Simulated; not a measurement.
System: EuGaSn, space group P6_3/mmc, 12 atoms in the cell.

```xyz
12
Lattice="4.5393 0.0000 0.0000 -2.2697 3.9312 0.0000 0.0000 0.0000 18.1270" Properties=species:S:1:pos:R:3 pbc="T T T"
Eu    0.0000    0.0000    0.0000
Eu    0.0000    0.0000    9.0635
Eu    0.0000    0.0000    4.5318
Eu    0.0000    0.0000   13.5953
Ga    2.2697    1.3104    2.9375
Ga    0.0000    2.6208   12.0010
Ga    2.2697    1.3104    6.1260
Ga    0.0000    2.6208   15.1895
Sn    0.0000    2.6208    2.1180
Sn    2.2697    1.3104   11.1815
Sn    0.0000    2.6208    6.9456
Sn    2.2697    1.3104   16.0091
```

Computed with an electronic-structure code: DFT PBEsol, scalar-relativistic, plane waves, PAW, spin-polarised, 6×6×1 k mesh, 420 eV cutoff, Gaussian smearing of 0.1 eV.

How will the Eu f shell be filled?

Counting eigenvalues over 0.6 as filled, Eu (atom A) has 7 filled f states (f⁷), 7 up and 0 down; the eigenvalues sum to 6.9; Eu (atom B) has 7 filled f states (f⁷), 7 up and 0 down; the eigenvalues sum to 6.8.

The run may have settled in a state above the lowest, so this need not be the ground state. The k mesh is coarse for this system. Spin-orbit coupling is left out, which matters for Eu. Open shells can settle in several states, and this one need not be the lowest.

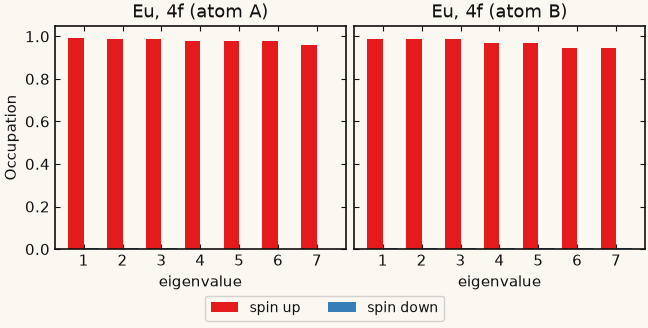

Eigenvalues of the local occupation matrix of the f shell, one panel for each unlike atom (Löwdin-orthogonalised atomic projectors).

Run time: the PBEsol single point behind this (12 atoms in its input) took 9.8 s of wall time on 8 threads of AMD EPYC 7R32 (Zen 2), with a peak memory of 1.7 GiB. The command was `dft run input.yaml --threads 8 --pin off --max-ram 14336MiB --backend cpu --events-out ev --progress --plain --runs-dir out`. The host was shared with other jobs. The program was a development build.
